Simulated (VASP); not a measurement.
# How the atoms sit in MgO

MgO (space group Fm3̄m, No. 225), a = 4.187 Å. The picture shows the structure after relaxing cell and atoms with r²SCAN with rVV10 dispersion in VASP.

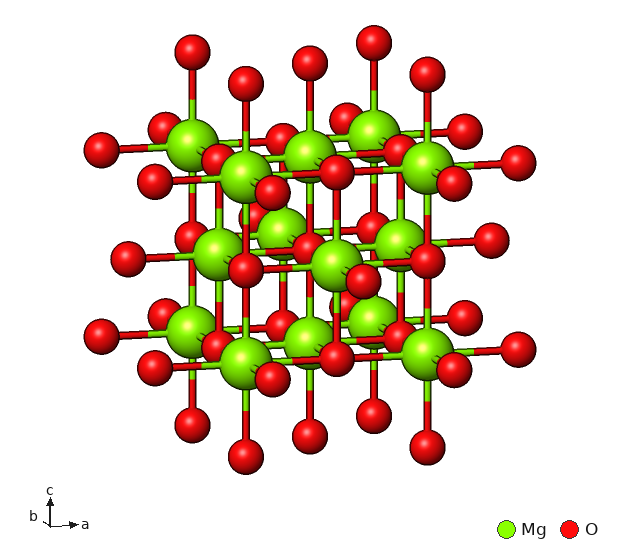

Atoms beyond the cell are drawn where they complete the neighbours of those inside.

**By how many O atoms is Mg surrounded, and in which shape?** Six O, at the corners of a regular octahedron, 2.09 Å away.

**And seen from O: to which atoms is it bound?** To six Mg.

**Which formula do these two numbers give?** Each Mg has 6 bonds to O and each O has 6 to Mg, so there is 6/6 = 1 O for each Mg: MgO.

Run time: 92 s on 4 MPI ranks of Intel Xeon Platinum 8259CL at 2.50GHz (Skylake/Cascade Lake), shared host (VASP, cell relaxation, r2SCAN+rVV10, MgO, 2 atoms, k-mesh 12×12×12, cutoff 520 eV).
